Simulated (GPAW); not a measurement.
# Core-hole calculation of the Li K edge in LiB (P6_3/mmc), part 2 of 2

What does one-electron theory with a core hole give for the Li K edge of LiB (P6_3/mmc)?

GPAW 26.7.0; X-ray absorption from dipole matrix elements to empty bands, plane-wave PAW LDA.

So far. Step 2 (Ground state of the crystal): The mesh shows no gap, so the system is treated as a metal and the core electron is put at the Fermi level (neutral cell). Step 3 (Spectrum without a core hole, Li atom 3): Main maxima below 24 eV (height): 5.1 eV (1.15), 9.0 eV (1.02), 12.6 eV (2.14) and 20.5 eV (0.80). A K edge sees empty p states on the absorber.

**5. Spectrum with XCH, Li atom 3**

The holes are 6.9 Å apart. In GPAW the data set carries the hole's charge, so charge=0 means a charged cell and charge=-1 a neutral one. The excited electron is kept in the cell, where it fills the lowest empty states and screens the hole. After the field has converged, empty bands are computed with the density fixed and the dipole matrix elements are summed.

Input file xas.py:

```python
import numpy as np
from ase import Atoms
from ase.parallel import parprint, paropen
from gpaw import GPAW, PW, FermiDirac, Mixer, MixerDif, setup_paths
from gpaw.test import gen
setup_paths.insert(0, '.')
gen('Li', name='fch1s', xcname='LDA', corehole=(1, 0, 1), write_xml=True)
from gpaw.mpi import world
world.barrier()

atoms = Atoms('B12Li12',
    cell=[[0, -6.94501075, 0],
     [6.01455574, -3.47250537, 0],
     [-2.00485191, 3.47250537, 6.19076044]],
    scaled_positions=[[0.125, 0.125, 0.375],
     [0.45833333, 0.45833333, 0.375],
     [0.29166667, 0.29166667, 0.875],
     [0.79166667, 0.79166667, 0.375],
     [0.625, 0.625, 0.875],
     [0.95833333, 0.95833333, 0.875],
     [0.04166667, 0.04166667, 0.125],
     [0.375, 0.375, 0.125],
     [0.20833333, 0.20833333, 0.625],
     [0.70833333, 0.70833333, 0.125],
     [0.54166667, 0.54166667, 0.625],
     [0.875, 0.875, 0.625],
     [0.79166667, 0.45833333, 0.375],
     [0.125, 0.79166667, 0.375],
     [0.95833333, 0.625, 0.875],
     [0.45833333, 0.125, 0.375],
     [0.29166667, 0.95833333, 0.875],
     [0.625, 0.29166667, 0.875],
     [0.70833333, 0.04166667, 0.125],
     [0.04166667, 0.375, 0.125],
     [0.875, 0.20833333, 0.625],
     [0.375, 0.70833333, 0.125],
     [0.20833333, 0.54166667, 0.625],
     [0.54166667, 0.875, 0.625]],
    pbc=True)
atoms.calc = calc = GPAW(legacy_gpaw=True, mode=PW(500), xc='LDA', setups={12: 'fch1s'},
    kpts={'size': (5, 5, 5), 'gamma': True}, occupations=FermiDirac(0.1),
    charge=-1, mixer=Mixer(0.1, 5, 50), maxiter=150,
    convergence={'density': 0.0001}, txt='scf.txt')
energy = atoms.get_potential_energy() + calc.get_reference_energy()
ef = calc.get_fermi_level()
out = dict(energy=energy, fermi=ef, forces=atoms.get_forces().tolist())
parprint(f'all-electron energy {energy:.4f} eV, Fermi level {ef:.4f} eV')
ev = np.array([[calc.get_eigenvalues(k, s) for k in range(len(calc.get_ibz_k_points()))] for s in range(calc.get_number_of_spins())])
out['homo'], out['lumo'], out['counts'] = ev[ev < ef].max(), ev[ev > ef].min(), sorted(set((ev < ef).sum((0, 2)).tolist()))
out['filled'] = (ev[:, 0] < ef).sum(1).tolist()

from ase.units import Ha
from gpaw.xas import dipole_matrix_elements
nb = int(calc.get_number_of_electrons() / 2) + 156
top, nb = nb, nb + 8 + nb // 12
nscf = calc.fixed_density(kpts={'size': (6, 6, 6), 'gamma': True}, nbands=nb,
    convergence={'bands': top, 'eigenstates': 1e-5}, maxiter=60, txt='nscf.txt')
cell = atoms.cell.array
ops = [cell.T @ U.T @ np.linalg.inv(cell.T) for U in nscf.wfs.kd.symmetry.op_scc]
E = np.arange(-6, 34, 0.1)
fwhm = np.interp(E, [4, 25], [0.9, 3.5])
Y, X, zero, highest = 0, 0, 1e9, 1e9
for spin in range(nscf.get_number_of_spins()):
    wfs = nscf.wfs
    A = dipole_matrix_elements(wfs.setups[12])
    eps = np.zeros((wfs.kd.nibzkpts, nb))
    d = np.zeros((3, A.shape[1], wfs.kd.nibzkpts, nb), complex)
    for kpt in wfs.kpt_u:
        if kpt.s == spin and 12 in kpt.P_ani:
            eps[kpt.k] = kpt.eps_n * Ha
            d[:, :, kpt.k] = (kpt.weight * wfs.nspins / 2) ** 0.5 * np.inner(A, kpt.P_ani[12])
    world.sum(eps)
    world.sum(d)
    T = np.einsum('amkn,bmkn->abkn', d, d.conj()).real
    T = sum(np.einsum('ai,ijkn,bj->abkn', R, T, R) for R in ops) / len(ops)
    empty = eps > ef
    zero, highest = min(zero, eps[empty].min()), min(highest, eps[:, top - 1].min())
    lines = [(eps, T, empty)] if spin == 0 else lines + [(eps, T, empty)]
for eps, T, empty in lines:
    f = np.einsum('aakn->akn', T).reshape(3, -1)
    x = eps.ravel() - zero
    w = np.interp(x, E, fwhm) / 2.35482
    g = np.exp(-0.5 * ((E[:, None] - x) / w) ** 2) / (w * (2 * np.pi) ** 0.5)
    Y = Y + (f * empty.ravel()) @ g.T
    X = X + (f * ~empty.ravel()) @ g.T
out.update(E=E.round(2).tolist(), xas=Y.tolist(), xes=X.tolist(), zero=zero, valid=highest - zero, nk=len(eps), nb=nb)
for i in range(0, len(E), 10):
    parprint(f'{E[i]:7.2f}', *(f'{v:10.3e}' for v in Y[:, i]))
import json
with paropen('out.json', 'w') as f:
    json.dump(out, f)
```

Launch:

```sh
> OMP_NUM_THREADS=1 mpirun -n 4 gpaw python xas.py
```

Numbers of over 12 decimals in the logs are rounded to 6 here.

Log:

```text
Input parameters:
  charge: -1
  convergence: {density: 0.0001}
  kpts: {gamma: True,
         size: (5, 5, 5)}
  maxiter: 150
  mixer: {backend: pulay,
          beta: 0.1,
          method: separate,
          nmaxold: 5,
          weight: 50}
  mode: {ecut: 500.0,
         name: pw}
  occupations: {fixmagmom: False,
                name: fermi-dirac,
                width: 0.1}
  setups: {12: fch1s}

Initialize ...

[... PAW data sets ...]

Reference energy: -10279.288360  # eV

Spin-paired calculation

[... convergence settings ...]
Symmetries present (total): 1
  [... symmetry matrices ...]

125 k-points: 5 x 5 x 5 Monkhorst-Pack grid
63 k-points in the irreducible part of the Brillouin zone
       k-points in crystal coordinates                weights
   0:     0.00000000    0.00000000    0.00000000          1/125
   1:     0.00000000    0.00000000    0.20000000          2/125
   2:     0.00000000    0.00000000    0.40000000          2/125
   3:     0.00000000    0.20000000   -0.40000000          2/125
   4:     0.00000000    0.20000000   -0.20000000          2/125
   5:     0.00000000    0.20000000    0.00000000          2/125
   6:     0.00000000    0.20000000    0.20000000          2/125
   7:     0.00000000    0.20000000    0.40000000          2/125
   8:     0.00000000    0.40000000   -0.40000000          2/125
   9:     0.00000000    0.40000000   -0.20000000          2/125
          ...
  62:     0.40000000    0.40000000    0.40000000          2/125

Wave functions: Plane wave expansion
  Cutoff energy: 500.000 eV
  Number of coefficients (min, max): 6544, 6593
  Pulay-stress correction: 0.000000 eV/Ang^3 (de/decut=0.000000)
  Using FFTW library
  Wavefunction extrapolation:
    Improved wavefunction reuse through dual PAW basis

Occupation numbers: Fermi-Dirac:
  width: 0.1000  # eV

Eigensolver
   Davidson(niter=2)

Densities:
  Coarse grid: 36*36*40 grid
  Fine grid: 72*72*80 grid
  Total Charge: 0.000000

Density mixing:
  Method: separate
  Backend: pulay
  Linear mixing parameter: 0.1
  old densities: 5
  Width of damping distribution: 1.1
  Damping of long wavelength oscillations: 50

[... Hamiltonian set-up ...]
Number of atoms: 24
Number of atomic orbitals: 96
Number of bands in calculation: 34
Number of valence electrons: 49
Bands to converge: occupied

... initialized

Initializing position-dependent things.

Density initialized from atomic densities
Creating initial wave functions:
  34 bands from LCAO basis set

            B
          Li        Li
            B  B
                Li
            BLiB B
         Lii       Lii
            B B LB
             Li
              B  B
         Li        Li
                 B

Atomic positions and initial magnetic moments

Positions:
   0 B      0.000000   -0.000000    2.321535    ( 0.0000,  0.0000,  0.0000)
   1 B      2.004852   -3.472505    2.321535    ( 0.0000,  0.0000,  0.0000)
   2 B      0.000000   -0.000000    5.416915    ( 0.0000,  0.0000,  0.0000)
   3 B      4.009704   -6.945011    2.321535    ( 0.0000,  0.0000,  0.0000)
   4 B      2.004852   -3.472505    5.416915    ( 0.0000,  0.0000,  0.0000)
   5 B      4.009704   -6.945011    5.416915    ( 0.0000,  0.0000,  0.0000)
   6 B      0.000000   -0.000000    0.773845    ( 0.0000,  0.0000,  0.0000)
[...]
21 Li     4.009704   -4.630007    0.773845    ( 0.0000,  0.0000,  0.0000)
  22 Li     2.004852   -1.157502    3.869225    ( 0.0000,  0.0000,  0.0000)
  23 Li     4.009704   -4.630007    3.869225    ( 0.0000,  0.0000,  0.0000)

Unit cell:
           periodic     x           y           z      points  spacing
  1. axis:    yes    0.000000   -6.945011    0.000000    36     0.1589
  2. axis:    yes    6.014556   -3.472505    0.000000    36     0.1589
  3. axis:    yes   -2.004852    3.472505    6.190760    40     0.1548

  Lengths:   6.945011   6.945011   7.375855
  Angles:  118.085823 118.085823  60.000000

Effective grid spacing dv^(1/3) = 0.1709

iter:   1  -135.221621
iter:   2  -132.283877   -1.11  -0.69
iter:   3  -127.817473   -0.53  -0.78
iter:   4  -127.668741   -1.93  -1.26
iter:   5  -127.616285   -2.24  -1.34
iter:   6  -127.710689   -2.00  -1.51
iter:   7  -127.614391   -2.66  -1.64
iter:   8  -127.611853   -3.50  -2.21
iter:   9  -127.608662c  -3.49  -2.30
iter:  10  -127.608648c  -4.84  -2.82
iter:  11  -127.608634c  -4.82  -2.88
iter:  12  -127.608658c  -4.80  -3.07
iter:  13  -127.608551c  -5.43  -3.06
iter:  14  -127.608556c  -6.06  -3.35
iter:  15  -127.608548c  -6.49  -3.49
iter:  16  -127.608537c  -6.19  -3.61
iter:  17  -127.608534c  -6.68  -4.00
iter:  18  -127.608534c  -8.08c -4.35c

Converged after 18 iterations.

Dipole moment: (0.055951, -0.363863, -0.145629) |e|*Ang

Energy contributions relative to reference atoms: (reference = -10279.288360)

Kinetic:       +116.352153
Potential:     -103.457938
External:        +0.000000
XC:            -140.305618
Entropy (-ST):   -0.133408
Local:           -0.130426
SIC:             +0.000000
--------------------------
Free energy:   -127.675238
Extrapolated:  -127.608534

Showing only first 2 kpts
 Kpt  Band  Eigenvalues  Occupancy
  0    22      4.74547    0.00003
  0    23      4.74547    0.00003
  0    24      4.85719    0.00001
  0    25      4.85719    0.00001

  1    22      3.51411    1.54371
  1    23      3.51677    1.53428
  1    24      3.72502    0.58214
[...]
Fermi level: 3.63600

No gap
No difference between direct/indirect transitions

Forces in eV/Ang:
  0 B     0.72911    0.42095   -0.00000
  1 B    -0.00000   -0.84191   -0.00000
  2 B     0.00417   -0.00241   -0.00000
  3 B    -0.72911    0.42095    0.00000
  4 B    -0.00417   -0.00241    0.00000
  5 B    -0.00000    0.00481    0.00000
  6 B     0.17617    0.09607   -0.17613
[...]
21 Li   -0.01532   -0.00930   -0.04207
 22 Li    0.00039    0.01791    0.04207
 23 Li   -0.01571   -0.00862    0.04207
Scalar-relativistic atomic LDA calculation for Li (Lithium, Z=3)
Core hole in 1s state (1s occupation: 1.0)
300 radial gridpoints.
|------------------------------------------------|
|------------------------------------------------|
[... the atom generator's iteration count ...]

Energy contributions:
-------------------------
Kinetic:       +4.802428
XC:            -0.868730
Potential:     -8.792701
-------------------------
Total:         -4.859003

state      eigenvalue         ekin         rmax
-----------------------------------------------
1s^1.0 :    -3.111117     4.172383        0.342
2s^1.0 :    -0.451969     0.630045        2.146
2p^0.0 :    -0.373048     0.566752        1.896
-----------------------------------------------
(units: Bohr and Hartree)

Generating PAW setup
Kinetic energy of the core from tauc = 4.172937
Cutoffs:
rc(s)=2.000
rc(p)=2.000
rc(d)=2.000
rc(vbar)=1.800
rc(comp)=2.000
rc(nct)=2.000

Kinetic energy of the core states: 4.172383
Charge: 1.0
Core electrons: 1.0
Valence electrons: 1.0
Pseudo-core charge: 0.040575
Shape function alpha=2.500
Pseudo-electron charge 1.068451
state    eigenvalue         norm
--------------------------------
2s(1) :    -0.451969     1.027876
*s    :     0.548031
2p(0) :    -0.373048     0.945113
*p    :     0.626952
*d    :     0.000000
--------------------------------

Diagonalizing with gridspacing h=0.050

state   all-electron     PAW
-------------------------------
2s:      -0.451969    -0.451984
2p:      -0.373048    -0.373160
*d:                   -0.093511
*f:                   -0.020693
-------------------------------
all-electron energy -10406.8969 eV, Fermi level 3.6360 eV
[...]
31.00  1.371e-03  1.371e-03  1.301e-03
  32.00  1.341e-03  1.340e-03  1.168e-03
  33.00  1.251e-03  1.251e-03  1.029e-03
```

Wall time 17 min (4 MPI ranks of Arm Neoverse V2, shared host); peak memory 1.4 GiB; 68 min of CPU time.

The Li K spectrum, Li atom 3, excited-electron core hole (neutral cell) (energy from the lowest empty level; intensity scaled to a mean of 1 over the first 20 eV; polarised curves are means over the symmetry-equivalent atoms):

```csv
E (eV),isotropic,ε ⊥ c,ε ∥ c
-2.0,0.00,0.00,0.00
-0.5,0.04,0.02,0.06
1.0,0.51,0.31,0.90
2.5,1.49,1.37,1.74
4.0,2.00,1.93,2.12
5.5,1.10,1.10,1.09
7.0,0.93,1.09,0.62
8.5,1.49,1.13,2.22
10.0,1.48,1.34,1.74
11.5,1.51,1.84,0.87
13.0,0.84,1.08,0.37
14.5,0.56,0.70,0.27
16.0,0.36,0.44,0.20
17.5,0.40,0.38,0.46
19.0,0.60,0.51,0.78
20.5,0.62,0.55,0.77
22.0,0.56,0.48,0.74
23.5,0.54,0.44,0.75
25.0,0.58,0.51,0.73
26.5,0.58,0.55,0.64
28.0,0.56,0.55,0.57
29.5,0.51,0.51,0.52
```

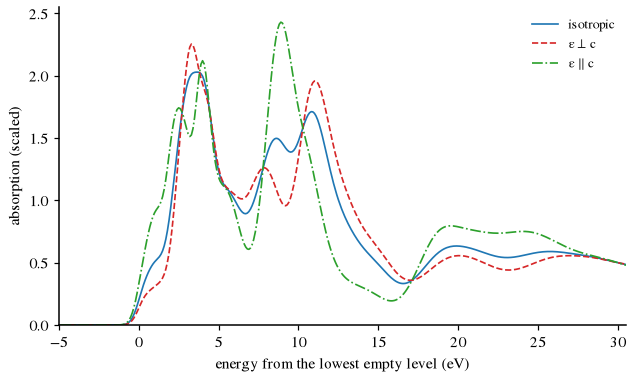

The Li K edge, Li atom 3, excited-electron core hole (neutral cell): main maxima at 3.6, 8.6 and 10.8 eV.

Main maxima below 24 eV (height): 3.6 eV (2.03), 8.6 eV (1.50), 10.8 eV (1.71) and 19.9 eV (0.63). 

The total-energy difference is 57.06 eV. One term is added: -3.34 eV, since the hole is spin-paired here and a spin-polarised one costs that much less in the free atom (computed apart). The photon energy is then 53.72 eV. The tabulated edge of the element is 54.7 eV. The functional leaves an error in such absolute values: in the free atom LDA prices this hole 1.0 eV below PBE (computed apart), and PBE is itself good to a few eV.

**6. Spectrum with XCH, Li atom 3**

A test of how far the result depends on this setting.

Changed against the first core-hole run: k-point spacing of the spectrum to 0.51.

xas.py: that of step 5 with these lines changed.

```diff
@@ -55,3 +55,3 @@
 top, nb = nb, nb + 8 + nb // 12
-nscf = calc.fixed_density(kpts={'size': (6, 6, 6), 'gamma': True}, nbands=nb,
+nscf = calc.fixed_density(kpts={'size': (3, 3, 3), 'gamma': True}, nbands=nb,
     convergence={'bands': top, 'eigenstates': 1e-5}, maxiter=60, txt='nscf.txt')
```

Log:

```text
Input parameters:
  charge: -1
  convergence: {density: 0.0001}
  kpts: {gamma: True,
         size: (5, 5, 5)}
  maxiter: 150
  mixer: {backend: pulay,
          beta: 0.1,
          method: separate,
          nmaxold: 5,
          weight: 50}
  mode: {ecut: 500.0,
         name: pw}
  occupations: {fixmagmom: False,
                name: fermi-dirac,
                width: 0.1}
  setups: {12: fch1s}

Initialize ...

[...]
*p    :     0.626952
*d    :     0.000000
--------------------------------

Diagonalizing with gridspacing h=0.050

state   all-electron     PAW
-------------------------------
2s:      -0.451969    -0.451984
2p:      -0.373048    -0.373160
*d:                   -0.093511
*f:                   -0.020693
-------------------------------
all-electron energy -10406.8969 eV, Fermi level 3.6360 eV
[...]
32.00  1.334e-03  1.334e-03  1.155e-03
  33.00  1.189e-03  1.189e-03  1.009e-03
[key lines of the parts left out:]
Converged after 18 iterations.
Dipole moment: (0.055951, -0.363863, -0.145629) |e|*Ang
Free energy:   -127.675238
Fermi level: 3.63600
```

Wall time 4 min (4 MPI ranks); peak memory 0.63 GiB; 16 min of CPU time.

These settings depart from the first run's and aren't meant as converged.

Against the first run the r.m.s. difference is 5 %. The highest intensity below 16 eV goes from 3.6 eV (2.03) to 3.2 eV (2.22).

```csv
E (eV),first run,this run
-2.0,0.00,0.00
-0.5,0.04,0.04
1.0,0.51,0.59
2.5,1.49,1.35
4.0,2.00,1.93
5.5,1.10,1.10
7.0,0.93,0.98
8.5,1.49,1.46
10.0,1.48,1.49
11.5,1.51,1.52
13.0,0.84,0.84
14.5,0.56,0.54
16.0,0.36,0.37
17.5,0.40,0.40
19.0,0.60,0.60
20.5,0.62,0.62
22.0,0.56,0.56
23.5,0.54,0.55
25.0,0.58,0.58
26.5,0.58,0.58
28.0,0.56,0.54
29.5,0.51,0.52
```

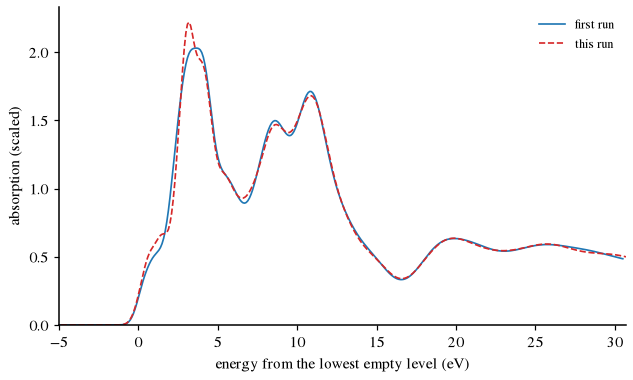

This run beside the first core-hole run.

**7. With and without the hole**

Both curves are counted from their own zero, so only the shift of weight within the empty states shows.

```csv
E (eV),no hole,XCH
-2.0,0.00,0.00
-1.0,0.00,0.00
0.0,0.11,0.20
1.0,0.18,0.51
2.0,0.28,0.94
3.0,0.44,1.91
4.0,0.83,2.00
5.0,1.15,1.24
6.0,1.05,1.00
7.0,0.82,0.93
8.0,0.79,1.36
9.0,1.02,1.46
10.0,0.93,1.48
11.0,1.39,1.70
12.0,2.03,1.24
13.0,2.11,0.84
14.0,1.84,0.63
15.0,1.43,0.49
16.0,1.08,0.36
17.0,0.75,0.35
18.0,0.64,0.48
19.0,0.72,0.60
20.0,0.79,0.63
21.0,0.79,0.61
22.0,0.74,0.56
23.0,0.66,0.54
24.0,0.61,0.56
25.0,0.62,0.58
26.0,0.65,0.59
27.0,0.66,0.57
28.0,0.65,0.56
29.0,0.64,0.53
30.0,0.61,0.50
```

With each curve scaled to its own mean, the area from −2 to 6 eV with the hole is 7.3 against 3.5, and the centre of weight from −1 to 20 eV moves by -2.7 eV: the hole pulls the absorber's empty states down.

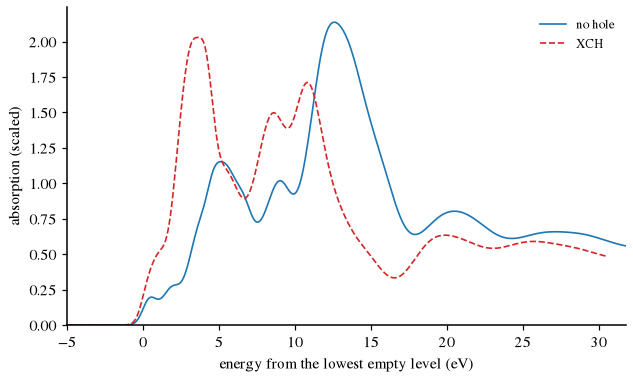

The Li K edge with and without the core hole, each from its own zero; the highest intensity below 16 eV lies at 3.6 eV with the hole.

**8. What came out**

```yaml
absorber_and_edge: Li K, atom 3 of the ground-state input (counted from 1)
surroundings: 3 B at 2.32 Å (trigonal planar, site symmetry -6m2)
highest_intensity_below_16_ev: 3.6 eV above the zero, height 2.03
photon_energy_of_the_zero_with_the_added_terms: 53.7 eV (raw 57.1 eV; LDA puts this hole about 1 eV below PBE, itself good to a few eV)
```

**Reading.** The Li K edge of atom 3, with 3 B at 2.32 Å (trigonal planar, site symmetry -6m2), has its highest intensity of the first 16 eV at 3.6 eV above the zero, near 57 eV in photon energy (LDA puts this hole about 1 eV below PBE, itself good to a few eV), 2.0 times the mean level of the first 20 eV (Gaussian full width 0.9 eV up to 4 eV, rising linearly to 3.5 eV at 25 eV). With each curve scaled to its own mean, the area from −2 to 6 eV with the hole is 7.3 against 3.5, and the centre of weight from −1 to 20 eV moves by -2.7 eV: the hole pulls the absorber's empty states down. At the Li K edge of atom 3 polarisation matters most near 9.0 eV, where the curves differ by 1.4 on this scale. The structure is a computed Materials Project entry and may be a hypothetical form.

[Banner, clock and machine lines of the logs are left out without a mark of their own.]

[Logs are printed without paths, hosts, clocks, repeated set-up lines and the standing remarks that a program may print on its own settings, such as how far it seeks lower states.]

[Hosts, paths, dates, database ids (printed as entryN), source tags and the programs' standing remarks are cut or masked in the printed files.]

[Lists of maxima count a maximum above −3 eV only where it reaches 4 % of the highest in the window and stands out from its surroundings by 2 % of it (1.5 % where it reaches 55 %); shoulders and weaker maxima are passed over, and of the rest the first, up to two pre-edge ones and the few strongest are named.]
